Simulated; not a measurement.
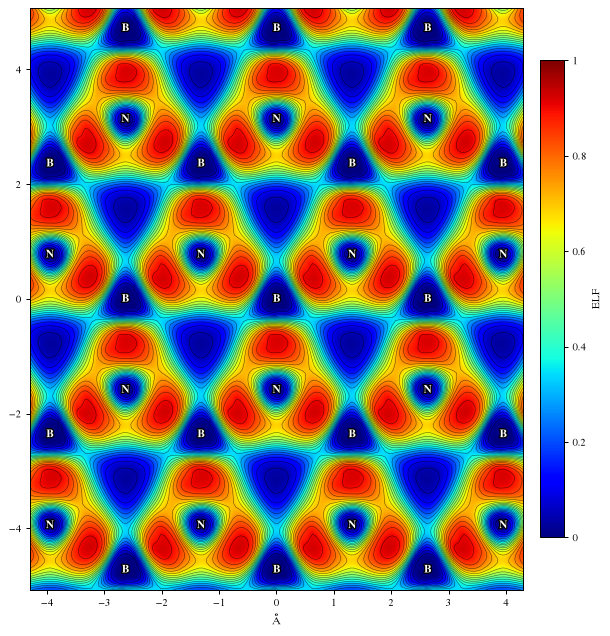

Figure. BN. Electron localisation function on the (010) plane of the conventional cell.

Space group Fmm2; a structure from a database of computed crystals, not necessarily the ambient phase; changed on purpose from its base cell (strain +e along x and -e along y +0.1100, strain +e along z and -e/2 along x and y +0.1000); computed pressure about −45 GPa in this cell; PAW files of the earlier set (soft_1).

All numbers below come from DFT LDA+D3(BJ), scalar-relativistic, plane waves, PAW.

Core electrons are frozen (PAW), and the valence fields are smoothed inside the atomic spheres.

```yaml
crystal:
  lattice:
    - [2.63445, 0.00000, 0.00000]
    - [0.00000, 5.08715, 0.00000]
    - [0.00000, 0.00000, 4.72027]
  atoms:
    - { symbol: B, position: [0.00000, 0.00000, 0.00137] }
    - { symbol: B, position: [0.50000, 0.50000, 0.00137] }
    - { symbol: B, position: [0.50000, 0.00000, 0.50137] }
    - { symbol: B, position: [0.00000, 0.50000, 0.50137] }
    - { symbol: N, position: [0.50000, 0.00000, 0.16533] }
    - { symbol: N, position: [0.00000, 0.50000, 0.16533] }
    - { symbol: N, position: [0.00000, 0.00000, 0.66533] }
    - { symbol: N, position: [0.50000, 0.50000, 0.66533] }
```

### Read the bonding off the picture.

- Atoms in the plane: B and N.
- B–N (1.53 Å): the ELF peaks at about 0.95 between the atoms (a shared but strongly polarised pair).
- B–N (1.59 Å): the ELF peaks at about 0.90 between the atoms: a shared but strongly polarised pair.

### Does the calculation give a band gap?

It is gapped, with a Kohn–Sham gap of 0.58 eV on the k-point mesh, an upper bound to the gap of this method.

Time and hardware: the LDA+D3(BJ) relaxation behind this (2 atoms in its input) needed 11 s of wall time on one thread of Intel Xeon 6975P-C (Granite Rapids), with a peak memory of 0.43 GiB. Command: `dft run input.yaml --threads 1 --pin off --max-ram 2048MiB --backend cpu --events-out ev --progress --plain --runs-dir out`. The host was shared, and the program was a development build.
